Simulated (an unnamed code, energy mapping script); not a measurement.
# EuFe2P2: J from the energies of magnetic orders, part 2 of 3

How strongly do the moments of EuFe2P2 couple under PBE+U (1.5 eV)? The plan is to run several orders and fit a Heisenberg model.

PBE with U = 1.5 eV on Eu f, ortho-atomic projectors; plane waves, U on orthogonalised atomic orbitals unless named otherwise, collinear spin, no spin–orbit coupling.

So far. Step 4 (Run 1 (parallel; cell A, 10 atoms)): The run ends ferromagnetic.

### 5. Compensated +− start in cell A (10 atoms)

This order reverses 2 of the 4 neighbours at 3.78 Å, 4 of the 4 neighbours at 5.34 Å and 4 of the 8 neighbours at 6.03 Å, counted for an average magnetic atom.

input.yaml

```yaml
crystal:
  lattice:
    - [3.775972326, 0.0, 0.0]
    - [-1.887986163, 1.887986163, 5.401146499]
    - [0.0, -7.551944652, 0.0]
  atoms:
    - { symbol: Eu, position: [0.0, 0.0, 0.5], spin: 7.0 }
    - { symbol: Eu, position: [0.0, 0.0, 0.0], spin: -7.0 }
    - { symbol: Fe, position: [0.25, 0.5, 0.375] }
    - { symbol: Fe, position: [0.25, 0.5, 0.875] }
    - { symbol: Fe, position: [0.75, 0.5, 0.625] }
    - { symbol: Fe, position: [0.75, 0.5, 0.125] }
    - { symbol: P, position: [0.65069117, 0.30138234, 0.825345585] }
    - { symbol: P, position: [0.65069117, 0.30138234, 0.325345585] }
    - { symbol: P, position: [0.34930883, 0.69861766, 0.674654415] }
    - { symbol: P, position: [0.34930883, 0.69861766, 0.174654415] }
magnetization:
  spin_polarized: true
kpoints:
  mp_grid: { grid: [9, 9, 5] }
hamiltonian:
  xc: pbe
  hubbard:
    sites:
      - { species: Eu, l: f, u_eff: 1.5 }
      - { site: 0, l: f, u_eff: 1.5, starting_ns: [{ spin: up, occupation_matrix: eu1_major }, { spin: down, occupation_matrix: eu1_minor }] }
      - { site: 1, l: f, u_eff: 1.5, starting_ns: [{ spin: up, occupation_matrix: eu1_minor }, { spin: down, occupation_matrix: eu1_major }] }
    projectors: ortho-atomic
    occupation_matrices:
      eu1_major:
        matrix:
          - [0.983, 0.0, 0.0, 0.0, 0.0, 0.0, 0.0]
          - [0.0, 0.964, 0.0, 0.0, 0.0, -0.01, 0.0]
          - [0.0, 0.0, 0.964, 0.0, 0.0, 0.0, 0.01]
          - [0.0, 0.0, 0.0, 0.954, 0.0, 0.0, 0.0]
          - [0.0, 0.0, 0.0, 0.0, 0.939, 0.0, 0.0]
          - [0.0, -0.01, 0.0, 0.0, 0.0, 0.976, 0.0]
          - [0.0, 0.0, 0.01, 0.0, 0.0, 0.0, 0.976]
      eu1_minor:
        matrix:
          - [0.004, 0.0, 0.0, 0.0, 0.0, 0.0, 0.0]
          - [0.0, 0.004, 0.0, 0.0, 0.0, 0.001, 0.0]
          - [0.0, 0.0, 0.004, 0.0, 0.0, 0.0, -0.001]
          - [0.0, 0.0, 0.0, 0.004, 0.0, 0.0, 0.0]
          - [0.0, 0.0, 0.0, 0.0, 0.006, 0.0, 0.0]
          - [0.0, 0.001, 0.0, 0.0, 0.0, 0.003, 0.0]
          - [0.0, 0.0, -0.001, 0.0, 0.0, 0.0, 0.003]
scf:
  occupations: { method: fermi_dirac, width: 0.1 }
output:
  eigenvalues: true
  write_density: true
  write_potential: true
  elf: true
  volumetric_format: npy
```

Started as:

```sh
> dft run input.yaml --threads 4 --pin off --max-ram 8192MiB --backend cpu --events-out ev --progress --plain --runs-dir out
```

Numbers of over 12 decimals in the logs are rounded to 6 here.

What it wrote:

```text
[...]
Crystal: 10 atoms, lattice volume = 154.019 Å³
Basis set: ecut = 420 eV, 2999 PW (Γ)
Bands: 80, of which v1, the nominal top of the filled ones, is band 59 counted from 1 (58 counted from 0)
Symmetry: 4 space group operations
[...]
k-points: 115 of 405
[...]
Starting moments: Σ|m| = 14 μB on 2 of 10 sites
Starting magnetic order: antiferromagnet; a translation exchanges its spin sublattices: spin-degenerate at every k-point
[...]
SCF iter   1: F=—  HF=-38485.184070 eV  |F-HF|=—  |Δ(HF+E_count)|=         —  Δρ=1.89e-1 (↑1.89e-1 ↓1.89e-1)  dr2=2.26e1  dr2_m=4.80e1  M=0.000 μB ∫|m|=13.860 μB  β_m=1.00  ethr=3.10e-3  ⟨swp⟩=6.0  Hψ=36712  notcnv=0  defer=136
[...]
SCF iter  22: F=-38486.507896 eV  HF=-38486.507896 eV  |F-HF|=2.13e-8  |Δ(HF+E_count)|=   1.78e-8  Δρ=2.80e-6 (↑2.80e-6 ↓2.80e-6)  dr2=2.22e-8  dr2_m=5.18e-9  M=0.000 μB ∫|m|=13.998 μB  ethr=8.47e-11  ⟨swp⟩=13.8  Hψ=38429  notcnv=0
SCF 1 converged in 22 iterations: F = -38486.507896 eV  dr2 = 2.22e-8
[...]
SCF converged after 22 iterations
Magnetization: 0.0000 μB (59.0000 up, 59.0000 down)
Absolute magnetization: 14.0224 μB (∫|ρ↑−ρ↓|, with the PAW one-centre terms)
[...]
Per-site moments (μB) at R_I (Å): [(6.719091, 1.289928), (-6.719091, 1.289928), (-0.022644, 0.895734), (0.022644, 0.895734), (-0.022644, 0.895734), (0.022644, 0.895734), (-0.000412205, 0.895734), (0.000412205, 0.895734), (0.000412205, 0.895734), (-0.000412205, 0.895734)]
Free energy (F): -38486.507896 eV
[...]
Internal energy: -38486.285849 eV  (E = F + TS)
E sigma→0 (E₀):  -38486.396872 eV
Entropy (-TS):   -0.222047 eV (-22.205 meV/atom)
Fermi energy:    14.781486 eV
[...]
--- Specified on-site occupations, and those of the state reported ---
  electrons in the specified blocks: 13.5680 specified, 13.5822 found
[...]
--- Band table (eV; the first three rows and the last of 230) ---
  k-point 0 ↑: bands = [... 55 lower, 14.3067, 14.4490, 14.5446, 14.5463, 15.0204, 15.3836, 15.7587, 15.9163, ... 17 higher]
  k-point 1 ↑: bands = [... 55 lower, 14.2507, 14.4186, 14.4607, 14.5208, 15.0446, 15.4502, 15.5427, 15.8188, ... 17 higher]
  k-point 2 ↑: bands = [... 55 lower, 14.2220, 14.3060, 14.4216, 14.5023, 14.9298, 15.2865, 15.6337, 15.8652, ... 17 higher]
  k-point 114 ↓: bands = [... 55 lower, 14.2030, 14.2443, 14.2628, 14.2983, 14.7553, 14.9534, 15.3727, 15.8070, ... 17 higher]
Occupation matrices written to <dir>
```

Elapsed: 54 s, on 4 threads of Arm Neoverse V2, shared host; peak memory 2.3 GiB.

Spin moment in the sphere by atom:

| atom | spin moment in the sphere (μB) |
| --- | --- |
| Eu1 | 6.72 |
| Eu2 | -6.72 |
| Fe3 | -0.02 |
| Fe4 | 0.02 |
| Fe5 | -0.02 |
| Fe6 | 0.02 |
| P7 | 0.00 |
| P8 | 0.00 |
| P9 | 0.00 |
| P10 | 0.00 |

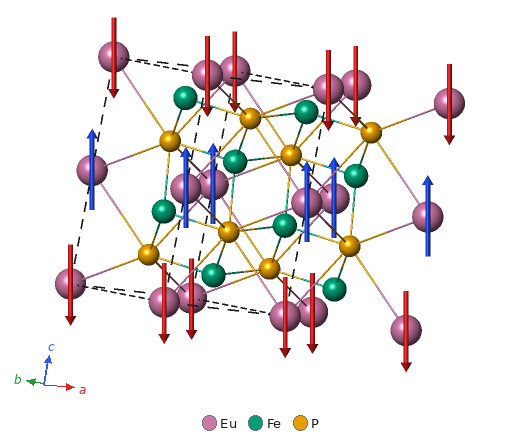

Spin moment in the sphere as arrows, the longest 6.72 μB. Up and down stand for the sign. Arrows give size and sign along the axis of quantisation, drawn up and down the page. The two directions have two colours. 2×1×1 cells are drawn. Some periodic images of atoms are drawn too.

The run ends antiferromagnetic, 17.88 meV a magnetic atom above the parallel order of its cell (energies taken at zero occupation width, not the printed F).

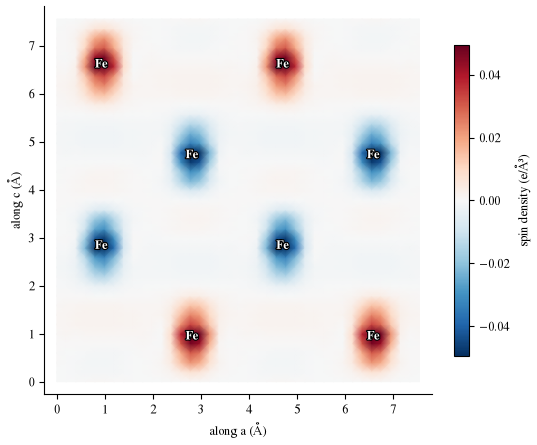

Spin density in the ac plane at fractional y = 0.500, with atoms of Fe within 0.2 Å of it.

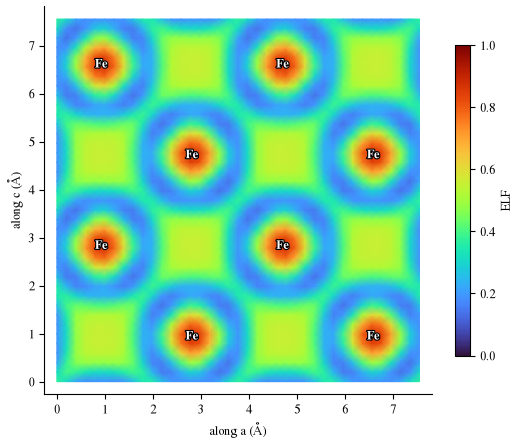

ELF in the ac plane at fractional y = 0.500, with atoms of Fe within 0.2 Å of it. It is the smooth field of the valence electrons, not physical close to the nuclei.

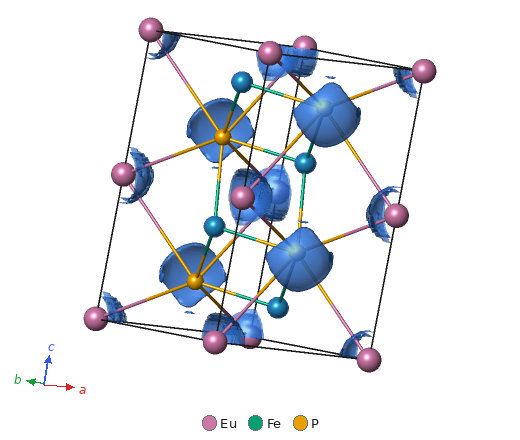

Surface of ELF = 0.79.

### 6. Parallel start in cell B (10 atoms)

The parallel order again, as the reference for this cell.

This run holds the same structure in another cell (a 3.776 → 5.340 Å, b 6.025 → 5.340 Å, c 7.552 → 6.025 Å, α 108.3 → 90.0°, β 90.0 → 116.3°, γ 108.3 → 90.0°).

input.yaml

```yaml
crystal:
  lattice:
    - [-3.775972326, 3.775972326, 0.0]
    - [3.775972326, 3.775972326, 0.0]
    - [1.887986163, -1.887986163, -5.401146499]
  atoms:
    - { symbol: Eu, position: [0.0, 0.0, 0.0], spin: 7.0 }
    - { symbol: Eu, position: [0.5, 0.5, 0.0], spin: 7.0 }
    - { symbol: Fe, position: [0.0, 0.25, 0.5] }
    - { symbol: Fe, position: [0.5, 0.75, 0.5] }
    - { symbol: Fe, position: [0.5, 0.25, 0.5] }
    - { symbol: Fe, position: [0.0, 0.75, 0.5] }
    - { symbol: P, position: [0.34930883, 0.0, 0.69861766] }
    - { symbol: P, position: [0.84930883, 0.5, 0.69861766] }
    - { symbol: P, position: [0.65069117, 0.0, 0.30138234] }
    - { symbol: P, position: [0.15069117, 0.5, 0.30138234] }
magnetization:
  spin_polarized: true
kpoints:
  mp_grid: { grid: [7, 6, 7] }
hamiltonian:
  xc: pbe
  hubbard:
    sites:
      - { species: Eu, l: f, u_eff: 1.5 }
      - { site: 0, l: f, u_eff: 1.5, starting_ns: [{ spin: up, occupation_matrix: eu1_major }, { spin: down, occupation_matrix: eu1_minor }] }
      - { site: 1, l: f, u_eff: 1.5, starting_ns: [{ spin: up, occupation_matrix: eu1_major }, { spin: down, occupation_matrix: eu1_minor }] }
    projectors: ortho-atomic
    occupation_matrices:
      eu1_major:
        matrix:
          - [0.983, 0.0, 0.0, 0.0, 0.0, 0.0, 0.0]
          - [0.0, 0.964, 0.0, 0.0, 0.0, -0.01, 0.0]
          - [0.0, 0.0, 0.964, 0.0, 0.0, 0.0, 0.01]
          - [0.0, 0.0, 0.0, 0.954, 0.0, 0.0, 0.0]
          - [0.0, 0.0, 0.0, 0.0, 0.939, 0.0, 0.0]
          - [0.0, -0.01, 0.0, 0.0, 0.0, 0.976, 0.0]
          - [0.0, 0.0, 0.01, 0.0, 0.0, 0.0, 0.976]
      eu1_minor:
        matrix:
          - [0.004, 0.0, 0.0, 0.0, 0.0, 0.0, 0.0]
          - [0.0, 0.004, 0.0, 0.0, 0.0, 0.001, 0.0]
          - [0.0, 0.0, 0.004, 0.0, 0.0, 0.0, -0.001]
          - [0.0, 0.0, 0.0, 0.004, 0.0, 0.0, 0.0]
          - [0.0, 0.0, 0.0, 0.0, 0.006, 0.0, 0.0]
          - [0.0, 0.001, 0.0, 0.0, 0.0, 0.003, 0.0]
          - [0.0, 0.0, -0.001, 0.0, 0.0, 0.0, 0.003]
scf:
  occupations: { method: fermi_dirac, width: 0.1 }
output:
  eigenvalues: true
```

What it wrote:

```text
[...]
Crystal: 10 atoms, lattice volume = 154.019 Å³
Basis set: ecut = 420 eV, 2983 PW (Γ)
Bands: 80, of which v1, the nominal top of the filled ones, is band 59 counted from 1 (58 counted from 0)
Symmetry: 16 space group operations
[...]
k-points: 64 of 294
[...]
Starting moments: Σ|m| = 14 μB on 2 of 10 sites
[...]
k-point 1 ↑: bands = [... 55 lower, 14.1369, 14.1750, 14.1788, 14.1788, 14.1794, 14.1878, 14.2225, 14.3147, ... 17 higher]
  k-point 2 ↑: bands = [... 55 lower, 14.1248, 14.1248, 14.1301, 14.1761, 14.1879, 14.1890, 14.2464, 14.2805, ... 17 higher]
  k-point 63 ↓: bands = [... 55 lower, 15.9816, 16.6845, 16.6845, 17.2464, 17.2464, 18.3134, 18.3134, 18.8038, ... 17 higher]
Occupation matrices written to <dir>
[key lines of the parts left out:]
SCF converged after 18 iterations
Magnetization: 13.6792 μB (65.8396 up, 52.1604 down)
Free energy (F): -38486.539851 eV
Fermi energy:    14.769521 eV
```

It took 46 s on 4 threads; peak memory 1.6 GiB.

The run ends ferromagnetic. For each magnetic atom its energy differs from the parallel run of the first cell by 0.94 meV, an error that one common reference would have brought in.

### 7. Order 4: compensated +−, cell B of 10 atoms

This order reverses 4 of the 4 neighbours at 3.78 Å, 0 of the 4 neighbours at 5.34 Å and 4 of the 8 neighbours at 6.03 Å, counted for an average magnetic atom.

input.yaml, as its differences from that of step 6:

```diff
@@ -7,3 +7,3 @@
     - { symbol: Eu, position: [0.0, 0.0, 0.0], spin: 7.0 }
-    - { symbol: Eu, position: [0.5, 0.5, 0.0], spin: 7.0 }
+    - { symbol: Eu, position: [0.5, 0.5, 0.0], spin: -7.0 }
     - { symbol: Fe, position: [0.0, 0.25, 0.5] }
@@ -26,3 +26,3 @@
       - { site: 0, l: f, u_eff: 1.5, starting_ns: [{ spin: up, occupation_matrix: eu1_major }, { spin: down, occupation_matrix: eu1_minor }] }
-      - { site: 1, l: f, u_eff: 1.5, starting_ns: [{ spin: up, occupation_matrix: eu1_major }, { spin: down, occupation_matrix: eu1_minor }] }
+      - { site: 1, l: f, u_eff: 1.5, starting_ns: [{ spin: up, occupation_matrix: eu1_minor }, { spin: down, occupation_matrix: eu1_major }] }
     projectors: ortho-atomic
```

What it wrote:

```text
[...]
Crystal: 10 atoms, lattice volume = 154.019 Å³
Basis set: ecut = 420 eV, 2983 PW (Γ)
Bands: 80, of which v1, the nominal top of the filled ones, is band 59 counted from 1 (58 counted from 0)
Symmetry: 8 space group operations
[...]
k-points: 64 of 294
[...]
Starting moments: Σ|m| = 14 μB on 2 of 10 sites
[...]
k-point 1 ↑: bands = [... 55 lower, 14.2657, 14.2679, 14.3955, 14.6040, 14.6194, 14.6195, 15.3306, 15.3865, ... 17 higher]
  k-point 2 ↑: bands = [... 55 lower, 14.2216, 14.2366, 14.3860, 14.6061, 14.7714, 14.7716, 15.3865, 15.6802, ... 17 higher]
  k-point 63 ↓: bands = [... 55 lower, 14.1772, 14.2085, 14.3839, 14.4824, 15.2085, 15.2899, 15.7616, 15.9925, ... 17 higher]
Occupation matrices written to <dir>
[key lines of the parts left out:]
SCF converged after 18 iterations
Magnetization: 0.0000 μB (59.0000 up, 59.0000 down)
Free energy (F): -38486.505870 eV
Fermi energy:    14.783349 eV
```

Elapsed: 23 s, on 4 threads; peak memory 1.5 GiB.

The run ends antiferromagnetic, 17.45 meV a magnetic atom above the parallel order of its cell (energies taken at zero occupation width, not the printed F).

### 8. Run 5 (parallel; cell C, 10 atoms)

The parallel order again, as the reference for this cell.

This run holds the same structure in another cell (a 5.340 → 3.776 Å, b 5.340 → 3.776 Å, c 6.025 → 10.802 Å, β 116.3 → 90.0°).

input.yaml

```yaml
crystal:
  lattice:
    - [0.0, -3.775972326, 0.0]
    - [-3.775972326, 0.0, 0.0]
    - [0.0, 0.0, -10.802292998]
  atoms:
    - { symbol: Eu, position: [0.5, 0.5, 0.5], spin: 7.0 }
    - { symbol: Eu, position: [0.0, 0.0, 0.0], spin: 7.0 }
    - { symbol: Fe, position: [0.0, 0.5, 0.25] }
    - { symbol: Fe, position: [0.5, 0.0, 0.75] }
    - { symbol: Fe, position: [0.5, 0.0, 0.25] }
    - { symbol: Fe, position: [0.0, 0.5, 0.75] }
    - { symbol: P, position: [0.5, 0.5, 0.84930883] }
    - { symbol: P, position: [0.0, 0.0, 0.34930883] }
    - { symbol: P, position: [0.5, 0.5, 0.15069117] }
    - { symbol: P, position: [0.0, 0.0, 0.65069117] }
magnetization:
  spin_polarized: true
kpoints:
  mp_grid: { grid: [8, 8, 3] }
hamiltonian:
  xc: pbe
  hubbard:
    sites:
      - { species: Eu, l: f, u_eff: 1.5 }
      - { site: 0, l: f, u_eff: 1.5, starting_ns: [{ spin: up, occupation_matrix: eu1_major }, { spin: down, occupation_matrix: eu1_minor }] }
      - { site: 1, l: f, u_eff: 1.5, starting_ns: [{ spin: up, occupation_matrix: eu1_major }, { spin: down, occupation_matrix: eu1_minor }] }
    projectors: ortho-atomic
    occupation_matrices:
      eu1_major:
        matrix:
          - [0.983, 0.0, 0.0, 0.0, 0.0, 0.0, 0.0]
          - [0.0, 0.964, 0.0, 0.0, 0.0, -0.01, 0.0]
          - [0.0, 0.0, 0.964, 0.0, 0.0, 0.0, 0.01]
          - [0.0, 0.0, 0.0, 0.954, 0.0, 0.0, 0.0]
          - [0.0, 0.0, 0.0, 0.0, 0.939, 0.0, 0.0]
          - [0.0, -0.01, 0.0, 0.0, 0.0, 0.976, 0.0]
          - [0.0, 0.0, 0.01, 0.0, 0.0, 0.0, 0.976]
      eu1_minor:
        matrix:
          - [0.004, 0.0, 0.0, 0.0, 0.0, 0.0, 0.0]
          - [0.0, 0.004, 0.0, 0.0, 0.0, 0.001, 0.0]
          - [0.0, 0.0, 0.004, 0.0, 0.0, 0.0, -0.001]
          - [0.0, 0.0, 0.0, 0.004, 0.0, 0.0, 0.0]
          - [0.0, 0.0, 0.0, 0.0, 0.006, 0.0, 0.0]
          - [0.0, 0.001, 0.0, 0.0, 0.0, 0.003, 0.0]
          - [0.0, 0.0, -0.001, 0.0, 0.0, 0.0, 0.003]
scf:
  occupations: { method: fermi_dirac, width: 0.1 }
output:
  eigenvalues: true
```

What it wrote:

```text
[...]
Crystal: 10 atoms, lattice volume = 154.019 Å³
Basis set: ecut = 420 eV, 2965 PW (Γ)
Bands: 80, of which v1, the nominal top of the filled ones, is band 59 counted from 1 (58 counted from 0)
Symmetry: 32 space group operations
[...]
k-points: 30 of 192
[...]
Starting moments: Σ|m| = 14 μB on 2 of 10 sites
[...]
k-point 1 ↑: bands = [... 55 lower, 14.1355, 14.1662, 14.1662, 14.1782, 14.1896, 14.3846, 14.4008, 14.6540, ... 17 higher]
  k-point 2 ↑: bands = [... 55 lower, 14.1794, 14.1844, 14.1913, 14.2211, 14.2632, 14.3164, 14.3288, 14.3822, ... 17 higher]
  k-point 29 ↓: bands = [... 55 lower, 14.1359, 15.6446, 15.6446, 15.6558, 15.6558, 19.6634, 19.6634, 19.7909, ... 17 higher]
Occupation matrices written to <dir>
[key lines of the parts left out:]
SCF converged after 19 iterations
Magnetization: 13.6439 μB (65.8219 up, 52.1781 down)
Free energy (F): -38486.539579 eV
Fermi energy:    14.765812 eV
```

Run time: 19 s. Hardware: 4 threads; peak memory 1 GiB; 74 s of CPU time.

The run ends ferromagnetic. For each magnetic atom its energy differs from the parallel run of the first cell by 1.52 meV, an error that one common reference would have brought in.

### 9. Order 6: compensated +−, cell C of 10 atoms

This order reverses 0 of the 4 neighbours at 3.78 Å, 0 of the 4 neighbours at 5.34 Å and 8 of the 8 neighbours at 6.03 Å, counted for an average magnetic atom.

input.yaml, as its differences from that of step 8:

```diff
@@ -7,3 +7,3 @@
     - { symbol: Eu, position: [0.5, 0.5, 0.5], spin: 7.0 }
-    - { symbol: Eu, position: [0.0, 0.0, 0.0], spin: 7.0 }
+    - { symbol: Eu, position: [0.0, 0.0, 0.0], spin: -7.0 }
     - { symbol: Fe, position: [0.0, 0.5, 0.25] }
@@ -26,3 +26,3 @@
       - { site: 0, l: f, u_eff: 1.5, starting_ns: [{ spin: up, occupation_matrix: eu1_major }, { spin: down, occupation_matrix: eu1_minor }] }
-      - { site: 1, l: f, u_eff: 1.5, starting_ns: [{ spin: up, occupation_matrix: eu1_major }, { spin: down, occupation_matrix: eu1_minor }] }
+      - { site: 1, l: f, u_eff: 1.5, starting_ns: [{ spin: up, occupation_matrix: eu1_minor }, { spin: down, occupation_matrix: eu1_major }] }
     projectors: ortho-atomic
```

What it wrote:

```text
[...]
Crystal: 10 atoms, lattice volume = 154.019 Å³
Basis set: ecut = 420 eV, 2965 PW (Γ)
Bands: 80, of which v1, the nominal top of the filled ones, is band 59 counted from 1 (58 counted from 0)
Symmetry: 16 space group operations
[...]
k-points: 30 of 192
[...]
Starting moments: Σ|m| = 14 μB on 2 of 10 sites
[...]
k-point 1 ↑: bands = [... 55 lower, 14.6175, 14.6175, 14.8448, 14.8448, 15.3183, 15.3800, 15.3800, 16.1374, ... 17 higher]
  k-point 2 ↑: bands = [... 55 lower, 14.3957, 14.4805, 14.6965, 14.9931, 15.2191, 15.4822, 15.5922, 15.6980, ... 17 higher]
  k-point 29 ↓: bands = [... 55 lower, 14.1434, 14.1540, 14.1843, 14.2057, 14.2952, 14.2952, 14.3188, 14.8089, ... 17 higher]
Occupation matrices written to <dir>
[key lines of the parts left out:]
SCF converged after 20 iterations
Magnetization: -0.0000 μB (59.0000 up, 59.0000 down)
Free energy (F): -38486.520449 eV
Fermi energy:    14.772108 eV
```

Run time: 20 s. Hardware: 4 threads; peak memory 1.1 GiB.

The run ends antiferromagnetic, 9.89 meV a magnetic atom above the parallel order of its cell (energies taken at zero occupation width, not the printed F).

(Part 2 of 3 ends here.)

[Logs and program files are shortened in this print: banners, set-up blocks, solver, clock and traceback lines can be left out without a mark of their own.]

[Logs are printed without paths, hosts, clocks, repeated set-up lines and the standing remarks that a program may print on its own settings, such as how far it seeks lower states.]

[Hosts, paths, dates, database ids (printed as entryN), source tags and the programs' standing remarks are cut or masked in the printed files.]

[Where a cell is said to come from a database of computed structures, the database is the Materials Project.]
